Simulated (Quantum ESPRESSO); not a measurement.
# The band structure of RbNO₃

RbNO₃ in the trigonal space group R32; a = 6.160 Å and c = 9.259 Å. The plot shows bands taken from a PBEsol calculation by Quantum ESPRESSO (a plane-wave cutoff of 544 eV and 6 × 6 × 6 k-points). Dots are the computed points. Zero is the top of the valence band.

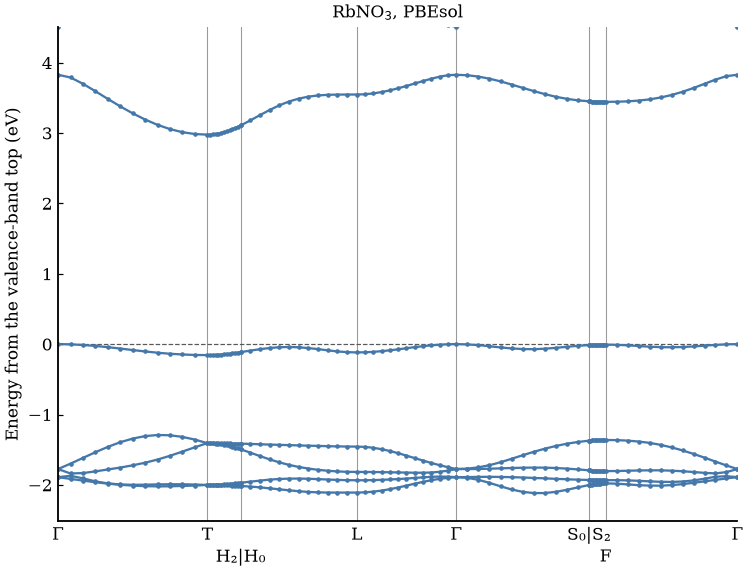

On the lines shown, the highest filled state is at Γ, the lowest empty one at T. The gap between them is 2.98 eV and indirect; the smallest vertical gap is 3.13 eV, at T. Another maximum, at F, lies only 7 meV lower. The uppermost valence band stands alone and spans 0.2 eV. A gap of 1.1 eV parts them from the next set. Gaps from PBEsol tend to fall short of measured ones, often by a third or more. The structure is taken as given: this run doesn't tell whether it is the form that the compound takes at room conditions.

| point | highest filled (eV) | lowest empty (eV) | difference (eV) |
| --- | --- | --- | --- |
| Γ | 0.00 | 3.83 | 3.83 |
| T | −0.16 | 2.98 | 3.13 |
| H₂ | −0.11 | 3.11 | 3.22 |
| H₀ | −0.11 | 3.11 | 3.22 |
| L | −0.12 | 3.55 | 3.66 |
| S₀ | −0.01 | 3.45 | 3.46 |
| S₂ | −0.01 | 3.45 | 3.46 |
| F | −0.01 | 3.44 | 3.45 |

Measured cost of this study's runs, whether or not they are used above (Quantum ESPRESSO's pw.x, PBEsol, RbNO3, 5 atoms, cutoff 544.2 eV), all on 4 MPI ranks of Arm Neoverse V1, shared host:

| run | k-mesh | wall time |
| --- | --- | --- |
| SCF | 6×6×6 | 11 s |
| bands at fixed density | – | 23 s |

Each time is that of one step. Some steps read the files of earlier runs, which need not all be listed here.

[This study's Quantum ESPRESSO runs used version 7.5.]
